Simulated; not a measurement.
# Magnetic state of DyClO from several starts

Aim: find out whether DyClO carries moments, and which collinear order costs least.

Program: an electronic-structure code. Level of theory: PBE with U = 6 eV on Dy f; plane-wave spin-polarised DFT, collinear, default PAW files, self-consistent single point. Results are calculated unless marked as measured.

The experiments to compare with:

“DyOCl: a rare-earth based two-dimensional van der Waals material with strong magnetic anisotropy” (2021, arxiv:2112.12556) reports for DyOCl, tetragonal PbFCl-type, by magnetometry (flux-grown single crystal, field-polarised state, 2 K): moment (saturated moment per Dy, field along a) 9.2 μB [field-polarised state above 25 kOe, not the zero-field antiferromagnetic ground state …].

In doubt: warnings of the run leave room for a lower electronic state, so energies may not be the lowest and differences between runs may mislead; a part-filled 4f shell, where there is one, can sit in one of many states, so energies may not be the lowest and differences between runs may mislead.

**1. Starting point**

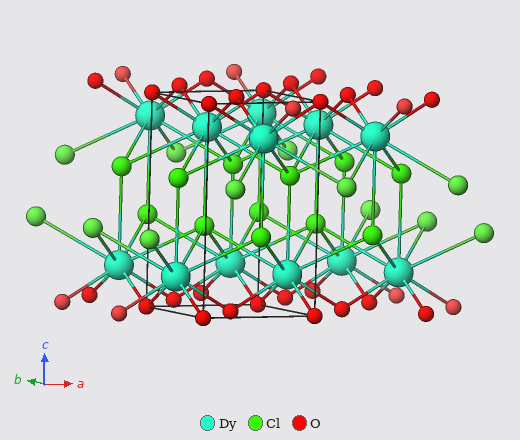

The starting structure, seen slightly off an axis (dysprosium teal, chlorine green, oxygen red). 2×2×1 cells are drawn. Some periodic images of atoms are drawn too.

**2. Run 1 (ferro ++)**

A self-consistent run from these starting moments shows which magnetic state they lead to.

All moments start parallel, the simplest order.

The input, input.yaml:

```yaml
crystal:
  lattice:
    - [3.910189, 0.0, 0.0]
    - [0.0, 3.910189, 0.0]
    - [0.0, 0.0, 6.723644]
  atoms:
    - { symbol: Dy, position: [0.0, 0.5, 0.166866], spin: 5.0 }
    - { symbol: Dy, position: [0.5, 0.0, 0.833134], spin: 5.0 }
    - { symbol: Cl, position: [0.0, 0.5, 0.627766] }
    - { symbol: Cl, position: [0.5, 0.0, 0.372234] }
    - { symbol: O, position: [0.0, 0.0, 0.0] }
    - { symbol: O, position: [0.5, 0.5, 0.0] }
magnetization:
  spin_polarized: true
kpoints:
  mp_grid: { grid: [6, 6, 4] }
hamiltonian:
  xc: pbe
  hubbard: { sites: [{ species: Dy, l: f, u_eff: 6.0 }] }
scf:
  occupations: { method: fermi_dirac, width: 0.1 }
checkpoint:
  write: ground.run
  compress: false
  write_wavefunctions: false
  write_every: 100000
output:
  write_density: true
  write_potential: true
  elf: true
  volumetric_format: npy
```

Command:

```bash
> dft run input.yaml --threads 4 --pin off --max-ram 8192MiB --backend cpu --events-out ev --progress --plain --runs-dir out
```

Numbers of over 12 decimals in the logs are rounded to 6 here.

Output:

```text
Dy: projections on atomic orbitals take those of the free atom [Kr 4d10] 4f10 5s2 5p6 5d0 6s2, of charge +0.00 (hamiltonian.pseudopotentials.projection_atoms); the dataset's partial waves leave at most 3.1e-4 of an orbital's norm unspanned inside its sphere
Cl: projections on atomic orbitals take those of the free atom [Ne] 3s2 3p5, of charge +0.00 (hamiltonian.pseudopotentials.projection_atoms); the dataset's partial waves leave at most 2.1e-7 of an orbital's norm unspanned inside its sphere
O: projections on atomic orbitals take those of the free atom [He] 2s2 2p4, of charge +0.00 (hamiltonian.pseudopotentials.projection_atoms); the dataset's partial waves leave at most 1.9e-8 of an orbital's norm unspanned inside its sphere
Engine: dft, aarch64-unknown-linux-gnu
Pseudopotentials: kind: paw
Pseudopotential: Dy, paw, valence charge 20, recommended cutoff 420 eV (normal), Dy.paw
Pseudopotential: Cl, paw, valence charge 7, recommended cutoff 420 eV (normal), Cl.paw
Pseudopotential: O, paw, valence charge 6, recommended cutoff 420 eV (normal), O.paw
Functional definition: PBE
  parameter kappa = 0.804
  parameter beta = 0.066725
  exchange = pbe_x(kappa = kappa, mu = beta*pi^2/3)
  correlation = pbe_c(beta = beta)
Crystal: 6 atoms, lattice volume = 102.802 Å³
Basis set: ecut = 420 eV, 2047 PW (Γ)
Bands: 48, of which v1, the nominal top of the filled ones, is band 33 counted from 1 (32 counted from 0)
Symmetry: 16 space group operations
Space group: P4/nmm (ITA 129), of the structure as read, at distance tolerance 4.7e-5 Å
Magnetic group: BNS 129.411 (UNI 1071), of the structure as read, at distance tolerance 4.7e-5 Å
k-points: 30 of 144
Non-local potential: Dy, projectors of the file, l = 0: 3, l = 1: 2, l = 2: 2, l = 3: 3
Non-local potential: Cl, projectors of the file, l = 0: 2, l = 1: 2, l = 2: 2
Non-local potential: O, projectors of the file, l = 0: 2, l = 1: 2, l = 2: 1
PAW form: soft (Blöchl's): semilocal exchange-correlation on the pseudo side does not see the compensation charge
PAW one-centre angular grid: Dy, 590 points (default); XC on 64 Gauss nodes
PAW one-centre angular grid: Cl, 110 points (default); XC on 64 Gauss nodes
PAW one-centre angular grid: O, 110 points (default); XC on 64 Gauss nodes
Initial density: superposition of atomic densities (chi_scale 0.1, normalization cell, long waves kept (reshape's long-wave potential 0.07 eV rms))
Initial wavefunctions: pseudopotential atomic-orbital guess
Functional: x = pbe(κ = 0.804, μ = 0.219515), c = pbe(β = 0.066725)
SCF iter   1: F=—  HF=-24518.683646 eV  |F-HF|=—  |Δ(HF+E_count)|=         —  Δρ=4.92e-2 (↑4.92e-2 ↓4.24e-2)  dr2=1.54e1  dr2_m=7.06e-1  M=9.716 μB ∫|m|=9.727 μB  β_m=0.30  ethr=3.10e-3  ⟨swp⟩=5.3  Hψ=10611  notcnv=0  defer=43
preconditioner: auto → Kerker (q_TF=auto, 2.534 Å⁻¹)  [metal: Δε(μ)=0.023 eV  Ē_g=14.780 eV  σ=0.100 eV  W_gap=0.06  n_scr=36 (ndim 8)  ℏωp=28.8 eV  f_vac=0.000  D(μ)=2.44/eV (n_scr^D=16)]
spin=Collinear: Kerker preconditioning applied to the charge; magnetization (m = ρ↑ − ρ↓) channel mixes plain (no charge-response kernel on spin).
SCF iter   2: F=—  HF=-24516.790083 eV  |F-HF|=—  |Δ(HF+E_count)|=    1.89e0  Δρ=4.07e-2 (↑3.27e-2 ↓4.07e-2)  dr2=6.45e0  dr2_m=6.95e-1  M=9.932 μB ∫|m|=9.934 μB  β_m=0.64  ethr=3.10e-3  ⟨swp⟩=3.1  Hψ=4558  notcnv=0  defer=1
preconditioner: auto → Resta (q_TF=auto, 2.534 Å⁻¹)  ε∞=4.9  [insulator: Δε(μ)=3.155 eV  Ē_g=14.582 eV  σ=0.100 eV  W_gap=0.65  n_scr=36 (ndim 8)  ℏωp=28.8 eV  f_vac=0.000  D(μ)=0.89/eV (n_scr^D=2)  ε∞_Penn≈4.9]
spin=Collinear: Resta preconditioning applied to the charge; magnetization (m = ρ↑ − ρ↓) channel mixes plain (no charge-response kernel on spin).
SCF iter   3: F=—  HF=-24517.218201 eV  |F-HF|=—  |Δ(HF+E_count)|=   4.28e-1  Δρ=1.52e-2 (↑1.52e-2 ↓7.90e-3)  dr2=1.52e0  dr2_m=2.68e-2  M=10.000 μB ∫|m|=10.117 μB  β_m=0.60  ethr=3.10e-3  ⟨swp⟩=3.3  Hψ=6083  notcnv=0  defer=2
SCF iter   4: F=—  HF=-24516.208289 eV  |F-HF|=—  |Δ(HF+E_count)|=    1.01e0  Δρ=9.15e-3 (↑5.94e-3 ↓9.15e-3)  dr2=5.08e-1  dr2_m=3.37e-2  M=10.000 μB ∫|m|=10.155 μB  β_m=0.59  ethr=2.30e-3  ⟨swp⟩=3.2  Hψ=6246  notcnv=0
SCF iter   5: F=—  HF=-24516.147815 eV  |F-HF|=—  |Δ(HF+E_count)|=   6.05e-2  Δρ=7.27e-3 (↑4.21e-3 ↓7.27e-3)  dr2=2.22e-1  dr2_m=1.77e-2  M=10.000 μB ∫|m|=10.152 μB  β_m=0.79  ethr=7.69e-4  ⟨swp⟩=3.2  Hψ=4331  notcnv=0  defer=1
SCF iter   6: F=—  HF=-24516.138776 eV  |F-HF|=—  |Δ(HF+E_count)|=   9.04e-3  Δρ=3.71e-3 (↑3.63e-3 ↓3.71e-3)  dr2=4.57e-2  dr2_m=6.56e-4  M=10.000 μB ∫|m|=10.136 μB  β_m=0.68  ethr=3.36e-4  ⟨swp⟩=3.4  Hψ=6061  notcnv=0  defer=2
SCF iter   7: F=—  HF=-24516.141155 eV  |F-HF|=—  |Δ(HF+E_count)|=   2.38e-3  Δρ=1.04e-3 (↑8.69e-4 ↓1.04e-3)  dr2=4.10e-3  dr2_m=1.05e-4  M=10.000 μB ∫|m|=10.126 μB  β_m=0.75  ethr=6.93e-5  ⟨swp⟩=2.2  Hψ=5464  notcnv=0
SCF iter   8: F=—  HF=-24516.144477 eV  |F-HF|=—  |Δ(HF+E_count)|=   3.32e-3  Δρ=7.13e-4 (↑2.21e-4 ↓7.13e-4)  dr2=5.90e-4  dr2_m=1.36e-4  M=10.000 μB ∫|m|=10.107 μB  β_m=0.87  ethr=6.21e-6  ⟨swp⟩=2.6  Hψ=5042  notcnv=0
SCF iter   9: F=—  HF=-24516.144806 eV  |F-HF|=—  |Δ(HF+E_count)|=   3.29e-4  Δρ=1.31e-4 (↑1.31e-4 ↓9.92e-5)  dr2=1.02e-4  dr2_m=2.15e-6  M=10.000 μB ∫|m|=10.101 μB  β_m=0.94  ethr=8.94e-7  ⟨swp⟩=2.1  Hψ=5042  notcnv=0
Symmetry: 8 space group operations
k-points: 30 of 144 (time reversal used)
Initial density: handed on by an earlier stage of this run
SCF iter   1: F=—  HF=-24516.249916 eV  |F-HF|=—  |Δ(HF+E_count)|=         —  Δρ=2.25e-2 (↑3.19e-4 ↓2.25e-2)  dr2=8.07e-2  dr2_m=1.20e-1  M=10.000 μB ∫|m|=10.086 μB  ethr=1.52e-6  ⟨swp⟩=8.5  Hψ=15792  notcnv=0  defer=131
iteration 1: the SCF starts in the orbital order of the open f shells that the search before it chose, by its bands or by converging an SCF in each of two, with that order's moments; no other order was found more than 0.2 meV higher (one found slightly lower counts as degenerate)
preconditioner: auto → Resta (q_TF=auto, 2.534 Å⁻¹)  ε∞=5.1  [insulator: Δε(μ)=4.939 eV  Ē_g=14.304 eV  σ=0.100 eV  W_gap=1.00  n_scr=36 (ndim 8)  ℏωp=28.8 eV  f_vac=0.004  D(μ)=0.00/eV (n_scr^D=0)  ε∞_Penn≈5.1]
spin=Collinear: Resta preconditioning applied to the charge; magnetization (m = ρ↑ − ρ↓) channel mixes plain (no charge-response kernel on spin).
[...]
SCF iter  27: F=—  HF=-24516.271351 eV  |F-HF|=—  |Δ(HF+E_count)|=   1.49e-5  Δρ=7.27e-5 (↑1.34e-5 ↓7.27e-5)  dr2=1.50e-6  dr2_m=1.38e-6  M=10.000 μB ∫|m|=10.102 μB  β_m=0.00  ethr=4.26e-12  ⟨swp⟩=4.2  Hψ=8356  notcnv=0
SCF iter  28: F=—  HF=-24516.271364 eV  |F-HF|=—  |Δ(HF+E_count)|=   1.29e-5  Δρ=6.19e-5 (↑1.78e-5 ↓6.19e-5)  dr2=1.15e-6  dr2_m=1.13e-6  M=10.000 μB ∫|m|=10.102 μB  β_m=0.00  ethr=4.26e-12  ⟨swp⟩=3.9  Hψ=7672  notcnv=0
SCF iter  29: F=—  HF=-24516.271393 eV  |F-HF|=—  |Δ(HF+E_count)|=   2.98e-5  Δρ=3.55e-5 (↑2.19e-5 ↓3.55e-5)  dr2=6.10e-7  dr2_m=5.35e-7  M=10.000 μB ∫|m|=10.102 μB  β_m=0.00  ethr=4.26e-12  ⟨swp⟩=4.4  Hψ=8874  notcnv=0
SCF iter  30: F=—  HF=-24516.271414 eV  |F-HF|=—  |Δ(HF+E_count)|=   2.09e-5  Δρ=2.06e-5 (↑1.39e-5 ↓2.06e-5)  dr2=4.42e-7  dr2_m=1.58e-7  M=10.000 μB ∫|m|=10.102 μB  β_m=0.00  ethr=4.26e-12  ⟨swp⟩=4.9  Hψ=9724  notcnv=0
SCF iter  31: F=—  HF=-24516.271417 eV  |F-HF|=—  |Δ(HF+E_count)|=   3.01e-6  Δρ=1.49e-5 (↑4.15e-6 ↓1.49e-5)  dr2=1.01e-7  dr2_m=6.16e-8  M=10.000 μB ∫|m|=10.102 μB  β_m=0.01  ethr=4.26e-12  ⟨swp⟩=4.9  Hψ=9721  notcnv=0
SCF iter  32: F=—  HF=-24516.271419 eV  |F-HF|=—  |Δ(HF+E_count)|=   1.28e-6  Δρ=1.46e-5 (↑1.41e-5 ↓1.46e-5)  dr2=3.05e-7  dr2_m=1.11e-7  M=10.000 μB ∫|m|=10.102 μB  β_m=0.03  ethr=4.26e-12  ⟨swp⟩=6.9  Hψ=13324  notcnv=0
SCF iter  33: F=—  HF=-24516.271417 eV  |F-HF|=—  |Δ(HF+E_count)|=   1.66e-6  Δρ=1.24e-5 (↑4.61e-6 ↓1.24e-5)  dr2=8.47e-8  dr2_m=4.63e-8  M=10.000 μB ∫|m|=10.102 μB  β_m=0.08  ethr=4.26e-12  ⟨swp⟩=3.4  Hψ=14901  notcnv=0
SCF iter  34: F=—  HF=-24516.271414 eV  |F-HF|=—  |Δ(HF+E_count)|=   2.45e-6  Δρ=6.73e-6 (↑3.79e-6 ↓6.73e-6)  dr2=3.71e-8  dr2_m=1.63e-8  M=10.000 μB ∫|m|=10.102 μB  β_m=0.17  ethr=4.26e-12  ⟨swp⟩=7.2  Hψ=13676  notcnv=0
SCF iter  35: F=—  HF=-24516.271418 eV  |F-HF|=—  |Δ(HF+E_count)|=   3.60e-6  Δρ=9.53e-6 (↑9.53e-6 ↓9.30e-6)  dr2=1.20e-7  dr2_m=5.40e-8  M=10.000 μB ∫|m|=10.102 μB  β_m=0.52  ethr=4.26e-12  ⟨swp⟩=7.4  Hψ=14157  notcnv=0
SCF iter  36: F=-24516.271418 eV  HF=-24516.271418 eV  |F-HF|=5.03e-8  |Δ(HF+E_count)|=   2.20e-7  Δρ=3.26e-6 (↑2.61e-6 ↓3.26e-6)  dr2=9.73e-9  dr2_m=4.86e-9  M=10.000 μB ∫|m|=10.102 μB  ethr=4.26e-12  ⟨swp⟩=2.1  Hψ=10856  notcnv=0
SCF 1 converged in 36 iterations: F = -24516.271418 eV  dr2 = 9.73e-9
  greatest PAW one-centre occupation: 1.000 electrons in one spin orbital (limit 2), on the Dy atom at site 1 (counted from 0), in its partial waves of l = 0
Following the negative reading down, search 1: the free energy F (with its fill's electron-count term) along its direction. At the converged state itself: F - F(close) = +3.638e-12 eV
  point 1 (+, 4.0e-4 eV away): F - F(close) = +1.305e-5 eV
  point 2 (+, 1.6e-3 eV away): F - F(close) = +4.947e-5 eV
  point 3 (+, 6.4e-3 eV away): F - F(close) = +1.941e-4 eV
  point 4 (-, 4.0e-4 eV away): F - F(close) = +1.105e-5 eV
  point 5 (-, 1.6e-3 eV away): F - F(close) = +4.501e-5 eV
  point 6 (-, 6.4e-3 eV away): F - F(close) = +1.822e-4 eV
The result is that of the SCF whose close was followed: no lower state was reached; 0 iterations were spent on what was left
The SCF converged. Along the directions that its mixing steps explored, a Ritz value of the dielectric operator 1 − χ₀K read negative at each of the last 4 readings (its real part and the size of its imaginary part sum to between -40 and -0.36).
SCF converged after 45 iterations (9 of them in the search for the orbital order of the open f shells)
Magnetization: 10.0000 μB (38.0000 up, 28.0000 down)
Absolute magnetization: 10.0979 μB (∫|ρ↑−ρ↓|, with the PAW one-centre terms)
Spin contamination: 0.0092 ħ² per cell (⟨S²⟩ above its minimum at these occupations)
Per-site moments (μB) at R_I (Å): [(4.912645, 0.929834), (4.912645, 0.929834), (-0.00588288, 1.274849), (-0.00588288, 1.274849), (-0.013190, 0.929834), (-0.013190, 0.929834)]
Free energy (F): -24516.271418 eV
Harris-Foulkes:  -24516.271418 eV  (|F-HF|=5.03e-8)
Internal energy: -24516.271418 eV  (E = F + TS)
E sigma→0 (E₀):  -24516.271418 eV
Entropy (-TS):   -0.000000 eV (-0.000 meV/atom)
Fermi energy:    10.913168 eV
--- Per-component energies (eV) ---
  E_band       = -76.639285
  E_kinetic    = 1427.134731
  E_local      = -8916.175358  (includes V_loc(G=0)·N_el)
  E_nonlocal   = 1652.688910
  E_hartree    = 3685.623898
  E_xc         = -740.340921
  E_vxc        = -869.166217  (∫ρ·V_xc dr)
  E_hubbard    = 0.540396  (on-site DFT+U / exact-exchange correction)
  E_vhub       = -53.072153  (the Hubbard potential's part of the band-sum identity)
  E_paw        = -15425.945478  (= ΣΔE_a)
  E_vpaw       = -689.305118  (= ΣTr[D̂ρ^β])
  E_aug_tail   = 0.005062  (compensation charges beyond the density's cutoff)
  E_ewald      = -6199.802659
  E_smearing   = -0.000000  (= −TS)
  E_closure    = -0.000000  (closes the sum)
  Σ components = -24516.271418   (vs F -24516.271418, Δ=0.00e0)
--- Band table (eV; the first three rows and the last of 60) ---
  k-point 0 ↑: bands = [... 29 lower, 6.7656, 6.7841, 7.1184, 7.1184, 8.0941, 8.0941, 8.5687, 9.1046, ... 11 higher]
  k-point 1 ↑: bands = [... 29 lower, 6.7578, 7.0231, 7.0231, 7.0981, 8.2585, 8.2585, 8.3926, 9.0245, ... 11 higher]
  k-point 2 ↑: bands = [... 29 lower, 6.7498, 6.9372, 6.9372, 7.4028, 8.1540, 8.4528, 8.4528, 8.9007, ... 11 higher]
  k-point 29 ↓: bands = [... 29 lower, 13.0463, 13.0723, 13.0723, 13.3848, 13.3848, 13.6482, 13.6482, 13.9634, ... 11 higher]
Occupation matrices written to <dir>
```

Elapsed: 85 s, on 4 threads of Arm Neoverse V2, shared host; peak memory 0.69 GiB; 5.3 min of CPU time.

The column dr2 measures how far the density is from self-consistency, as an energy; F and HF (Harris–Foulkes) agree once it is small.

Site moment by atom:

| atom | site moment (μB) |
| --- | --- |
| Dy1 | 4.91 |
| Dy2 | 4.91 |
| Cl3 | -0.01 |
| Cl4 | -0.01 |
| O5 | -0.01 |
| O6 | -0.01 |

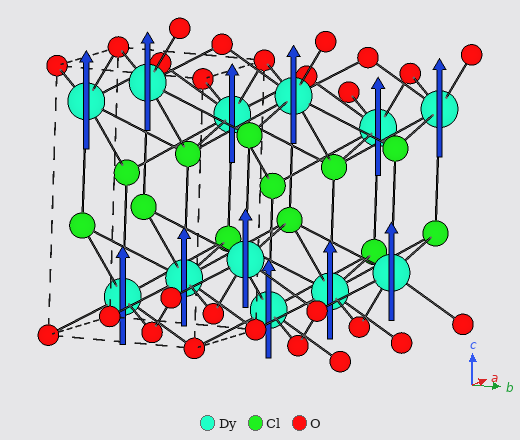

Site moment as arrows, the longest 4.91 μB. Up and down stand for the sign. Arrows give size and sign along the axis of quantisation, drawn up and down the page. 2×2×1 cells are drawn. Some periodic images of atoms are drawn too.

The run ends ferromagnetic, with moments up to 4.91 μB.

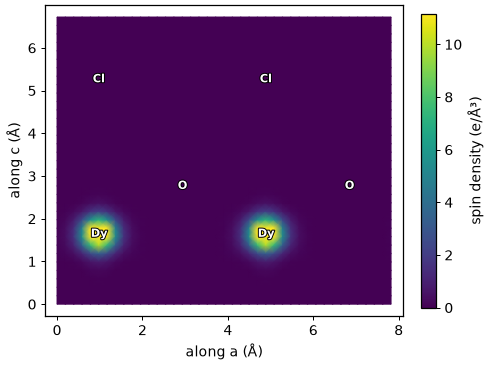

Spin density in the ac plane at fractional y = 0.000, with atoms of Dy and Cl and O within 0.2 Å of it. The map starts off the cell's origin, so that atoms lie inside it.

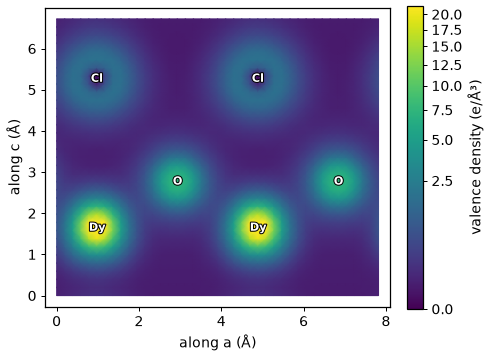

Valence density in the ac plane at fractional y = 0.000, with atoms of Dy and Cl and O within 0.2 Å of it. It is the smooth field of the valence electrons, not physical close to the nuclei. The map starts off the cell's origin, so that atoms lie inside it. The colour scale is stretched toward low values.

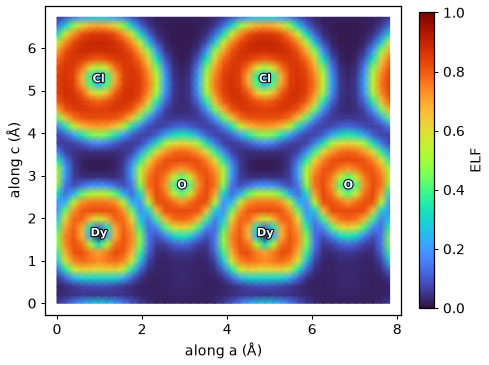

ELF in the ac plane at fractional y = 0.000, with atoms of Dy and Cl and O within 0.2 Å of it. It is the smooth field of the valence electrons, not physical close to the nuclei. The map starts off the cell's origin, so that atoms lie inside it.

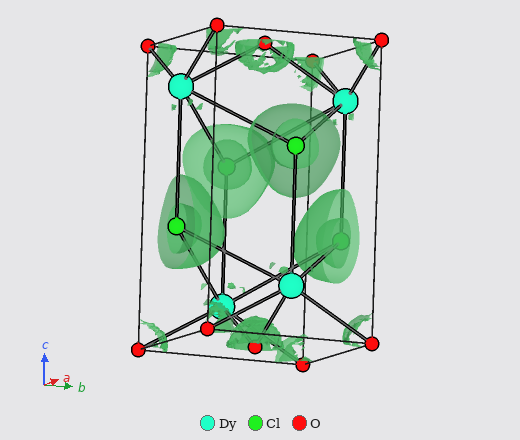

Surface of ELF = 0.82.

(Part 1 of 3 ends here.)

[Logs and program files are shortened in this print: banners, set-up blocks, solver, clock and traceback lines can be left out without a mark of their own.]

[Logs are printed without paths, hosts, clocks, repeated set-up lines and the standing remarks that a program may print on its own settings, such as how far it seeks lower states.]

[Hosts, paths, dates, database ids (printed as entryN), source tags and the programs' standing remarks are cut or masked in the printed files.]

[Where a cell is said to come from a database of computed structures, the database is the Materials Project.]
